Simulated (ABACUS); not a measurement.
## Run report: Au, band-structure run

Au (Fm-3m, 1 atom in the cell), computed with Kohn-Sham DFT of a periodic cell, LDA-PW92, PseudoDojo NC SR 0.4.1 LDA stringent, no spin polarisation (ABACUS 3.10.1).

The structure derives from an entry of the Crystallography Open Database. It belongs to a series of runs on one base structure; here: bands on the converged density.

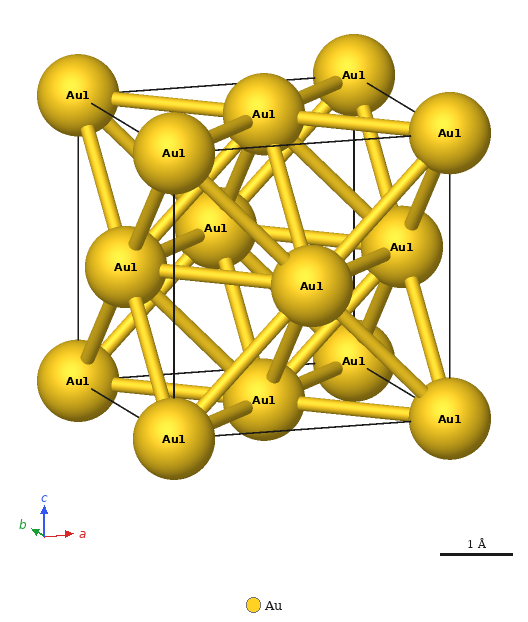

*The structure as given in the input (ball-and-stick view of the cell 4 times as large as that of the calculation, set on its symmetry axes, seen slightly off an axis; atoms are numbered from 1 in the order of the input).*

Near neighbours in the crystal (not all of them lie inside the picture): Au has 12 Au at 2.88 Å.

## The input
```
INPUT_PARAMETERS
suffix              Au
calculation         nscf
basis_type          pw
pseudo_dir          ./
symmetry            -1
dft_functional      LDA_X+LDA_C_PW
ecutwfc             76.0
pseudo_rcut         10
nspin               1
nbands              20
ks_solver           dav
smearing_method     fd
smearing_sigma      0.00367493
scf_thr             1e-08
scf_nmax            100
mixing_type         broyden
mixing_beta         0.7
init_chg            file
pw_diag_thr         1e-07
out_band            1
kpar                4
```

## File STRU
```
ATOMIC_SPECIES
Au 196.9666 Au.upf

LATTICE_CONSTANT
1.8897261246

LATTICE_VECTORS
0.0000000000 2.0350000000 2.0350000000
2.0350000000 0.0000000000 2.0350000000
2.0350000000 2.0350000000 0.0000000000

ATOMIC_POSITIONS
Direct

Au
0.0
1
0.0000000000 0.0000000000 0.0000000000 1 1 1
```

## File KPT
```
K_POINTS
12
Line
0.00000000 0.00000000 0.00000000 10 // G
0.50000000 0.00000000 0.50000000 10 // X
0.50000000 0.25000000 0.75000000 10 // W
0.37500000 0.37500000 0.75000000 10 // K
0.00000000 0.00000000 0.00000000 10 // G
0.50000000 0.50000000 0.50000000 10 // L
0.62500000 0.25000000 0.62500000 10 // U
0.50000000 0.25000000 0.75000000 10 // W
0.50000000 0.50000000 0.50000000 10 // L
0.37500000 0.37500000 0.75000000 1 // K
0.62500000 0.25000000 0.62500000 10 // U
0.50000000 0.00000000 0.50000000 1 // X
```

Launched with:
```bash
OMP_NUM_THREADS=1 mpirun -np 4 abacus > log
```

## What the program printed
```
ABACUS v3.10.1

               Atomic-orbital Based Ab-initio Computation at UStc

 ------------------------------------------------------------------------------------

 READING GENERAL INFORMATION
                           global_out_dir = OUT.Au/
                           global_in_card = INPUT
                               pseudo_dir = ./
                              orbital_dir =
                                    DSIZE = 4
                                    GSIZE = 1

 READING UNITCELL INFORMATION
                                    ntype = 1
                  lattice constant (Bohr) = 1.88973
              lattice constant (Angstrom) = 1

 READING ATOM TYPE 1
                               atom label = Au
                      L=0, number of zeta = 1
                      L=1, number of zeta = 1
                      L=2, number of zeta = 1
             number of atom for this type = 1

                        TOTAL ATOM NUMBER = 1
DIRECT COORDINATES
    atom                   x                   y                   z     mag                  vx                  vy                  vz
taud_Au1            0.0000000000        0.0000000000        0.0000000000  0.0000        0.0000000000        0.0000000000        0.0000000000

                          Volume (Bohr^3) = 113.742
                             Volume (A^3) = 16.8548

 Lattice vectors: (Cartesian coordinate: in unit of a_0)
                   +0              +2.035              +2.035
               +2.035                  +0              +2.035
               +2.035              +2.035                  +0
 Reciprocal vectors: (Cartesian coordinate: in unit of 2 pi/a_0)
              -0.2457             +0.2457             +0.2457
              +0.2457             -0.2457             +0.2457
              +0.2457             +0.2457             -0.2457
 The esolver type has been set to : ksdft_pw

                PAO radial cut off (Bohr) = 10

 Read in pseudopotential file is Au.upf
                     pseudopotential type = NC
          exchange-correlation functional = SLAPWNOGXNOGC
                 nonlocal core correction = 1
                        valence electrons = 19
                                     lmax = 3
                           number of zeta = 4
                     number of projectors = 7
                           L of projector = 0
                           L of projector = 0
                           L of projector = 1
                           L of projector = 1
                           L of projector = 2
                           L of projector = 2
                           L of projector = 3
 XC functional updated to : LDA_X+LDA_C_PW
          exchange-correlation functional = LDA_X+LDA_C_PW
     initial pseudo atomic orbital number = 10

 SETUP THE ELECTRONS NUMBER
            electron number of element Au = 19
      total electron number of element Au = 19
            AUTOSET number of electrons:  = 19
                           occupied bands = 10
                                   NBANDS = 20
                                   NLOCAL = 9

%%%%%%%%%%%%%%%%%%%%%%%%%%%%%%%%%%%%%%%%%%%%%%%%%%%%%%%%%%%%%%%%%%%%%%%%%%%%%%%%%%%%%%%%%%%%%%%%%%%%%%%%%%
 Warning: the number of valence electrons in pseudopotential > 11 for Au: [Xe] 4f14 5d10 6s1
 Pseudopotentials with additional electrons can yield (more) accurate outcomes, but may be less efficient.
 If you're confident that your chosen pseudopotential is appropriate, you can safely ignore this warning.
%%%%%%%%%%%%%%%%%%%%%%%%%%%%%%%%%%%%%%%%%%%%%%%%%%%%%%%%%%%%%%%%%%%%%%%%%%%%%%%%%%%%%%%%%%%%%%%%%%%%%%%%%%

 SETUP THE PLANE WAVE BASIS
 energy cutoff for charge/potential (unit:Ry) = 304
            fft grid for charge/potential = [ 32, 32, 32 ]
                        fft grid division = [ 1, 1, 1 ]
        big fft grid for charge/potential = [ 32, 32, 32 ]
                                     nbxx = 32768
                                     nrxx = 32768

 SETUP PLANE WAVES FOR CHARGE/POTENTIAL
                    number of plane waves = 10081
                         number of sticks = 613

 PARALLEL PW FOR CHARGE/POTENTIAL
     PROC   COLUMNS(POT)             PW
        1            613          10081
 --------------- sum -------------------
        1            613          10081
                            number of |g| = 153
                                  max |g| = 27.2866
                                  min |g| = 0

----------- Double Check Mixing Parameters Begin ------------
mixing_type: broyden
mixing_beta: 0.7
mixing_gg0: 1
mixing_gg0_min: 0.1
mixing_ndim: 8
----------- Double Check Mixing Parameters End ------------

 SETUP K-POINTS
                                    nspin = 1
                                   nkstot = 102
K-POINTS DIRECT COORDINATES
 KPOINTS    DIRECT_X    DIRECT_Y    DIRECT_Z  WEIGHT
       1  0.00000000  0.00000000  0.00000000  1.0000
       2  0.05000000  0.00000000  0.05000000  1.0000
       3  0.10000000  0.00000000  0.10000000  1.0000
       4  0.15000000  0.00000000  0.15000000  1.0000
       5  0.20000000  0.00000000  0.20000000  1.0000
       6  0.25000000  0.00000000  0.25000000  1.0000
       7  0.30000000  0.00000000  0.30000000  1.0000
       8  0.35000000  0.00000000  0.35000000  1.0000
       9  0.40000000  0.00000000  0.40000000  1.0000
      10  0.45000000  0.00000000  0.45000000  1.0000
      11  0.50000000  0.00000000  0.50000000  1.0000
      12  0.50000000  0.02500000  0.52500000  1.0000
      13  0.50000000  0.05000000  0.55000000  1.0000
      14  0.50000000  0.07500000  0.57500000  1.0000
      15  0.50000000  0.10000000  0.60000000  1.0000
      16  0.50000000  0.12500000  0.62500000  1.0000
      17  0.50000000  0.15000000  0.65000000  1.0000
      18  0.50000000  0.17500000  0.67500000  1.0000
      19  0.50000000  0.20000000  0.70000000  1.0000
      20  0.50000000  0.22500000  0.72500000  1.0000
      21  0.50000000  0.25000000  0.75000000  1.0000
      22  0.48750000  0.26250000  0.75000000  1.0000
      23  0.47500000  0.27500000  0.75000000  1.0000
      24  0.46250000  0.28750000  0.75000000  1.0000
      25  0.45000000  0.30000000  0.75000000  1.0000
      26  0.43750000  0.31250000  0.75000000  1.0000
      27  0.42500000  0.32500000  0.75000000  1.0000
      28  0.41250000  0.33750000  0.75000000  1.0000
      29  0.40000000  0.35000000  0.75000000  1.0000
      30  0.38750000  0.36250000  0.75000000  1.0000
[... 72 further k points ...]

           k-point number in this process = 26
       minimum distributed K point number = 25

[... K-POINTS CARTESIAN COORDINATES: 26 rows ...]

[... K-POINTS DIRECT COORDINATES: 26 rows ...]

 SETUP PLANE WAVES FOR WAVE FUNCTIONS
     energy cutoff for wavefunc (unit:Ry) = 76
              fft grid for wave functions = [ 32, 32, 32 ]
                    number of plane waves = 1687
                         number of sticks = 187

 PARALLEL PW FOR WAVE FUNCTIONS
     PROC   COLUMNS(POT)             PW
        1            187           1687
 --------------- sum -------------------
        1            187           1687

 SETUP NONLOCAL PSEUDOPOTENTIALS IN PLANE WAVE BASIS
 Au non-local projectors:
 projector 1 L=0
 projector 2 L=0
 projector 3 L=1
 projector 4 L=1
 projector 5 L=2
 projector 6 L=2
 projector 7 L=3
      TOTAL NUMBER OF NONLOCAL PROJECTORS = 25

 Init Non-Local PseudoPotential table :
 Init Non-Local-Pseudopotential done.

                                     npwx = 1295

 Make real space PAO into reciprocal space.
       max mesh points in Pseudopotential = 1001
     dq(describe PAO in reciprocal space) = 0.01
                                    max q = 1050

 number of pseudo atomic orbitals for Au is 4
WARNING: norm of atomic wavefunction # 4 of atomic type Au is 0.999965, renormalized

 -------------------------------------------
 NONSELF-CONSISTENT
 -------------------------------------------
                                 init_chg = file
 try to read charge from file
 Read in the charge density: OUT.Au//Au-CHARGE-DENSITY.restart

 PW ALGORITHM --------------- ION=   1  ELEC=   1--------------------------------
 k(1/102) Iter steps (avg)=12 threshold=1e-07
 k(2/102) Iter steps (avg)=11 threshold=1e-07
 k(3/102) Iter steps (avg)=12 threshold=1e-07
 k(4/102) Iter steps (avg)=21 threshold=1e-07
 k(5/102) Iter steps (avg)=13 threshold=1e-07
 k(6/102) Iter steps (avg)=15 threshold=1e-07
 k(7/102) Iter steps (avg)=16 threshold=1e-07
 k(8/102) Iter steps (avg)=15 threshold=1e-07
 k(9/102) Iter steps (avg)=15 threshold=1e-07
 k(10/102) Iter steps (avg)=17 threshold=1e-07
 k(11/102) Iter steps (avg)=22 threshold=1e-07
 k(12/102) Iter steps (avg)=18 threshold=1e-07
 k(13/102) Iter steps (avg)=16 threshold=1e-07
 k(14/102) Iter steps (avg)=18 threshold=1e-07
 k(15/102) Iter steps (avg)=16 threshold=1e-07
 k(16/102) Iter steps (avg)=15 threshold=1e-07
 k(17/102) Iter steps (avg)=15 threshold=1e-07
 k(18/102) Iter steps (avg)=17 threshold=1e-07
 k(19/102) Iter steps (avg)=14 threshold=1e-07
 k(20/102) Iter steps (avg)=14 threshold=1e-07
 k(21/102) Iter steps (avg)=13 threshold=1e-07
 k(22/102) Iter steps (avg)=15 threshold=1e-07
 k(23/102) Iter steps (avg)=12 threshold=1e-07
 k(24/102) Iter steps (avg)=13 threshold=1e-07
 k(25/102) Iter steps (avg)=16 threshold=1e-07
 k(26/102) Iter steps (avg)=18 threshold=1e-07
[... levels at 26 k points of this process ...]

 Density error is 0.00000000000
                          Error Threshold = 1.00000000000e-07
----------------------------------------------------------
     Energy           Rydberg                 eV
----------------------------------------------------------
 E_KohnSham     -294.9752640954      -4013.3443607521
 E_KS(sigma->0) -294.9751782577      -4013.3431928702
 E_Harris       -294.9752640954      -4013.3443607521
 E_band         -15.2301844337       -207.2172898894
 E_one_elec     -81.0774044855       -1103.1146800532
 E_Hartree      51.5952421447        701.9892828572
 E_xc           -50.2939538018       -684.2843466532
 E_Ewald        -215.1989762774      -2927.9322811390
 E_entropy(-TS) -0.0001716754        -0.0023357639
 E_descf        0.0000000000         0.0000000000
 E_exx          0.0000000000         0.0000000000
 E_Fermi        1.6579827748         22.5580129237
----------------------------------------------------------

 charge density convergence is achieved
 final etot is -4013.3443608 eV
 EFERMI = 22.558012924 eV

 STATE ENERGY(eV) AND OCCUPATIONS    NSPIN == 1
 1/26 kpoint (Cartesian) = 0.0000 0.0000 0.0000 (1243 pws)
       1       -85.1605      0.0196078
       2       -36.2851      0.0196078
       3       -36.2851      0.0196078
       4       -36.2851      0.0196078
       5        10.5398      0.0196078
       6        15.8732      0.0196078
       7        15.8732      0.0196078
       8        15.8732      0.0196078
       9        17.4424      0.0196078
      10        17.4424      0.0196078
      11        35.0858        0.00000
      12        39.0744        0.00000
      13        39.0744        0.00000
      14        39.0744        0.00000
      15        44.1619        0.00000
      16        48.6366        0.00000
      17        48.6366        0.00000
      18        48.6366        0.00000
      19        50.2653        0.00000
      20        50.2653        0.00000

 2/26 kpoint (Cartesian) = 0.0000 0.024570 0.0000 (1251 pws)
       1       -85.1601      0.0196078
       2       -36.2906      0.0196078
       3       -36.2872      0.0196078
       4       -36.2872      0.0196078
       5        10.6582      0.0196078
       6        15.8106      0.0196078
       7        15.9269      0.0196078
       8        15.9269      0.0196078
       9        17.3750      0.0196078
      10        17.4691      0.0196078
      11        35.2331        0.00000
      12        38.6766        0.00000
      13        39.0149        0.00000
      14        39.0149        0.00000
      15        44.9188        0.00000
      16        47.4167        0.00000
      17        47.4167        0.00000
      18        48.7183        0.00000
      19        49.1042        0.00000
      20        51.6253        0.00000

 3/26 kpoint (Cartesian) = 0.0000 0.049140 0.0000 (1287 pws)
       1       -85.1590      0.0196078
       2       -36.3064      0.0196078
       3       -36.2935      0.0196078
       4       -36.2935      0.0196078
       5        11.0070      0.0196078
       6        15.6331      0.0196078
       7        16.0867      0.0196078
       8        16.0867      0.0196078
       9        17.1860      0.0196078
      10        17.5473      0.0196078
      11        35.6569        0.00000
      12        37.9333        0.00000
      13        38.7413        0.00000
      14        38.7413        0.00000
      15        46.0316        0.00000
      16        46.0316        0.00000
      17        46.1710        0.00000
      18        47.1699        0.00000
      19        48.9676        0.00000
      20        53.5056        0.00000

 4/26 kpoint (Cartesian) = 0.0000 0.073710 0.0000 (1295 pws)
       1       -85.1571      0.0196078
       2       -36.3310      0.0196078
       3       -36.3033      0.0196078
       4       -36.3033      0.0196078
       5        11.5638      0.0196078
       6        15.3680      0.0196078
       7        16.3482      0.0196078
       8        16.3482      0.0196078
       9        16.9179      0.0196078
      10        17.6710      0.0196078
      11        36.3072        0.00000
      12        37.3016        0.00000
      13        38.0407        0.00000
      14        38.0407        0.00000
      15        43.5455        0.00000
      16        45.3221        0.00000
      17        45.3221        0.00000
      18        49.2754        0.00000
      19        49.3971        0.00000
      20        54.3866        0.00000

 5/26 kpoint (Cartesian) = 0.0000 0.098280 0.0000 (1295 pws)
       1       -85.1548      0.0196078
       2       -36.3617      0.0196078
       3       -36.3156      0.0196078
       4       -36.3156      0.0196078
       5        12.2740      0.0196078
       6        15.0515      0.0196078
       7        16.6556      0.0196078
       8        16.7026      0.0196078
       9        16.7026      0.0196078
      10        17.8302      0.0196078
      11        36.8610        0.00000
      12        36.8610        0.00000
      13        36.9088        0.00000
      14        37.1089        0.00000
      15        40.5753        0.00000
      16        45.4426        0.00000
      17        45.4426        0.00000
      18        50.0267        0.00000
      19        51.9412        0.00000
      20        52.8587        0.00000

 6/26 kpoint (Cartesian) = 0.0000 0.12285 0.0000 (1283 pws)
       1       -85.1523      0.0196078
       2       -36.3954      0.0196078
       3       -36.3293      0.0196078
       4       -36.3293      0.0196078
       5        13.0068      0.0196078
       6        14.7207      0.0196078
       7        16.5645      0.0196078
       8        17.1347      0.0196078
       9        17.1347      0.0196078
      10        18.0114      0.0196078
      11        35.4152        0.00000
      12        35.4152        0.00000
      13        36.6244        0.00000
      14        37.7894        0.00000
      15        37.9732        0.00000
      16        46.2344        0.00000
      17        46.2344        0.00000
      18        50.8796        0.00000
      19        51.4297        0.00000
      20        54.4370        0.00000

[... levels at 20 further k points ...]

 --------------------------------------------
 !FINAL_ETOT_IS -4013.344360752140 eV
 --------------------------------------------

 Output bands in file: OUT.Au/BANDS_1.dat
```

## Standard output
```
ABACUS v3.10.1

               Atomic-orbital Based Ab-initio Computation at UStc

 dft_functional readin is: LDA_X+LDA_C_PW
 dft_functional in pseudopot file is: SLAPWNOGXNOGC
 Please make sure this is what you need

%%%%%%%%%%%%%%%%%%%%%%%%%%%%%%%%%%%%%%%%%%%%%%%%%%%%%%%%%%%%%%%%%%%%%%%%%%%%%%%%%%%%%%%%%%%%%%%%%%%%%%%%%
 Warning: the number of valence electrons in pseudopotential > 11 for Au: [Xe] 4f14 5d10 6s1
 Pseudopotentials with additional electrons can yield (more) accurate outcomes, but may be less efficient.
 If you're confident that your chosen pseudopotential is appropriate, you can safely ignore this warning.
%%%%%%%%%%%%%%%%%%%%%%%%%%%%%%%%%%%%%%%%%%%%%%%%%%%%%%%%%%%%%%%%%%%%%%%%%%%%%%%%%%%%%%%%%%%%%%%%%%%%%%%%%

 UNIFORM GRID DIM        : 32 * 32 * 32
 UNIFORM GRID DIM(BIG)   : 32 * 32 * 32
func,idLDA_X 1
func,idLDA_C_PW 12
 ---------------------------------------------------------
 ---------------------------------------------------------
 SPIN    KPOINTS         PROCESSORS  THREADS
 1       102             4           4
 ---------------------------------------------------------
 Use plane wave basis
 ---------------------------------------------------------
 ELEMENT NATOM       XC
 Au      1
 ---------------------------------------------------------
 Initial plane wave basis and FFT box
 ---------------------------------------------------------
 -------------------------------------------
 NONSELF-CONSISTENT :
 -------------------------------------------
 START CHARGE      : file
 ITER       ETOT/eV          EDIFF/eV         DRHO     TIME/s
 DA1     -4.01334436e+03   0.00000000e+00   0.0000e+00   2.06
```

## Results in brief

| quantity | value |
| --- | --- |
| outcome | converged |
| space group (tolerance 0.01 Å) | Fm-3m (225) |
| electrons treated | 19 |
| Fermi energy of the self-consistent step | 20.538 eV |
| hardware | 4 threads of Intel Xeon (Sapphire Rapids), 16 GiB of memory available, shared host |
| wall time | 2.5 s (CPU time 9.4 s) |
| peak memory | 0.36 GiB |

## Notes

Spin–orbit coupling is left out, which matters for Au.
